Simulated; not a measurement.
# Phonons of MgSc under compression and expansion

MgSc (space group Pm3̄m, No. 221), a = 3.563 Å. Phonons computed with PBEsol in the unnamed code at this volume V and at 0.97 and 1.03 V.

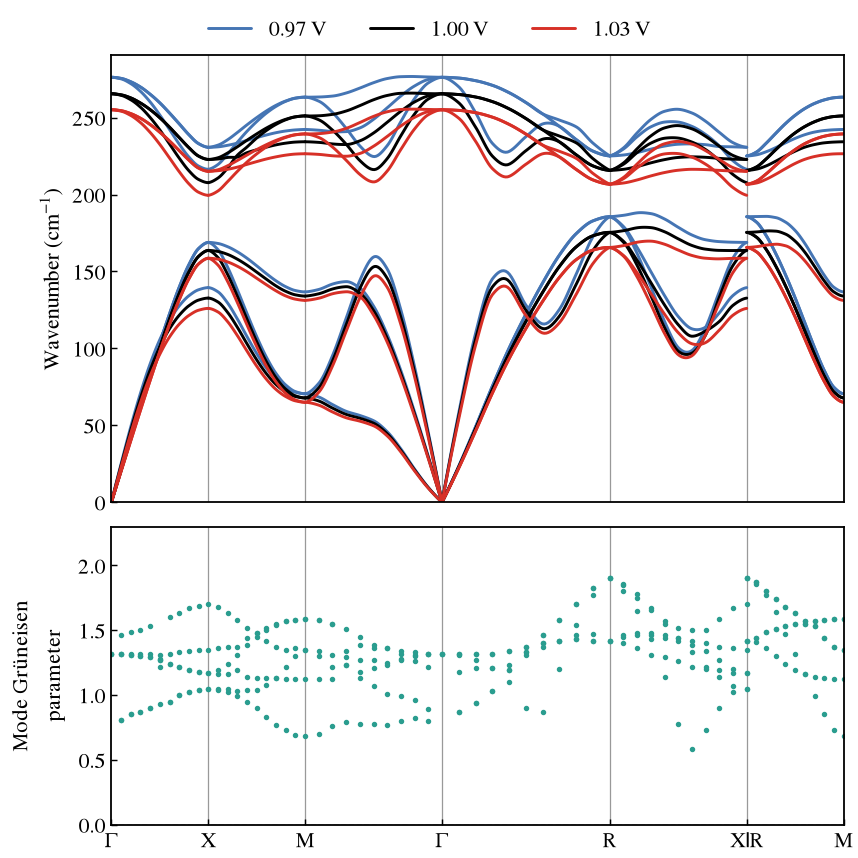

From 97 to 103 % of the volume the highest frequency goes from 277 cm⁻¹ to 256 cm⁻¹. Every branch softens as the crystal expands. The lower panel gives the mode Grüneisen parameters, −d ln ω / d ln V, one dot for each branch and wavevector. Their median on this path is 1.32.

The structure is taken as given: this run doesn't tell whether it is the form that the compound takes at room conditions.

Measured cost of this study's runs, whether or not they are used above (unnamed code, PBEsol, MgSc, 2 atoms, cutoff 420 eV), all on 4 threads of Arm Neoverse N1, shared host:

| run | k-mesh | q-mesh | runs | wall time |
| --- | --- | --- | --- | --- |
| SCF | 6×6×6 | – | 1 | 0.98 s |
| cell relaxation | 10×10×10 | – | 1 | 4.8 s |
| cell relaxation | 12×12×12 | – | 1 | 3.5 s |
| DFPT phonons | 12×12×12 | – | 1 | 13 s |
| DFPT phonons | 12×12×12 | 4×4×4 | 3 | 6.3 to 8.5 min each |
| SCF | 12×12×12 | – | 3 | 1.2 to 1.5 s each |
